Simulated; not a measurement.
# How the atoms sit in TiPd

TiPd, orthorhombic, space group Cmmm (No. 65); a = 6.486 Å, b = 6.718 Å and c = 2.773 Å. Cell and atoms were relaxed with PBEsol.

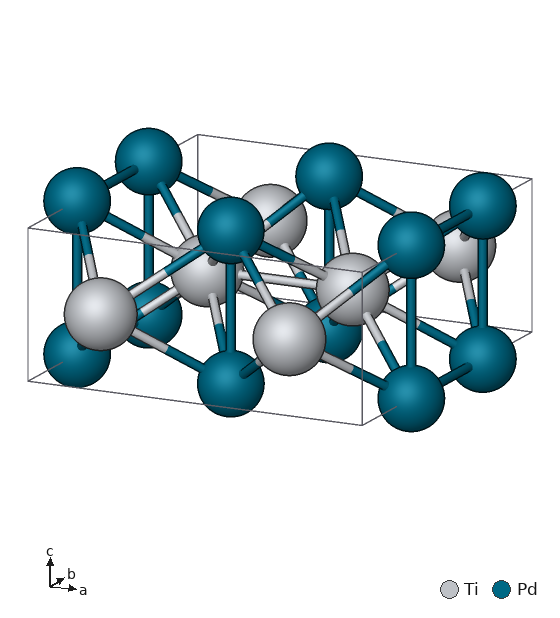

An atom on a face belongs half to this cell, one on an edge a quarter and one at a corner an eighth, since the neighbouring cells share it. That gives:

```
element       place  drawn  share of each  atoms
     Ti   on a face      4            1/2      2
     Ti      inside      2              1      2
     Pd  on an edge      8            1/4      2
     Pd   on a face      4            1/2      2
```

So the cell holds 4 Ti and 4 Pd, which is four formula units of TiPd.

Its volume is 120.82 Å³ and the atoms in it weigh 617.15 u, so the density is 617.15 × 1.6605 / 120.82 = 8.48 g/cm³.

Measured cost: 88 s on 4 threads of Arm Neoverse V1, shared host (cell relaxation, PBEsol, TiPd, 4 atoms, k-mesh 14×10×10, cutoff 420 eV).
